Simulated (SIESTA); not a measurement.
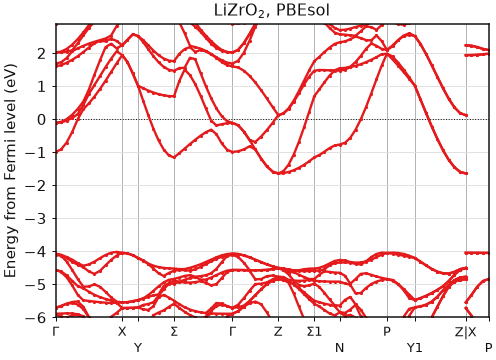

Band structure. Energies are counted from the Fermi level.

> What lattice type does the k path imply?

A body-centred tetragonal lattice: the path Γ–X–Y–Σ–Γ–Z–Σ1–N–P–Y1–Z|X–P runs through the special points of its Brillouin zone.

Structure: LiZrO2, space group I4_1/amd, 8 atoms in the primitive cell; a = 4.355 Å, c = 8.950 Å (tetragonal axes).

Computed with SIESTA 5.4.2: PBEsol, PseudoDojo 0.4 standard (PBEsol files), no spin polarisation, no spin-orbit coupling, 9×9×9 k mesh, Fermi-Dirac smearing of 0.05 eV.

> Does this material conduct, going by its bands?

A metal: 3 bands cross the Fermi level along this path.

> Which levels at P lie nearest to the Fermi level?

At P the nearest levels lie 4.05 eV below and 1.98 eV above the Fermi level.

> On which lines of the path do bands cross the Fermi level?

Bands cross the Fermi level on Γ–X, Y–Σ, Σ–Γ, Γ–Z, Z–Σ1, N–P and Y1–Z, and not on X–Y, Σ1–N, P–Y1 and X–P.

The basis of atomic orbitals isn't converged, which shifts gaps and empty levels. The cell is at −5 GPa in this functional. The cell comes from a database of computed structures, and whether it is the stable form of this composition wasn't checked. Bands are joined in order of energy, so crossings between the computed points show as kinks or gaps. In reduced coordinates of the cell that was run, X is (0, 0, 0.5), Y is (−0.118, 0.118, 0.5), Σ is (−0.309, 0.309, 0.309), Z is (0.5, 0.5, −0.5), Σ1 is (0.309, 0.691, −0.309), N is (0, 0.5, 0), P is (0.25, 0.25, 0.25) and Y1 is (0.5, 0.5, −0.118).

Time and hardware: the PBEsol band structure behind this (8 atoms in its input) took 12 min of wall time on one thread of AMD EPYC (Zen 3). Command: `siesta LiZrO2.fdf > LiZrO2.out 2>&1`. The host was shared with other jobs, which can slow a run.
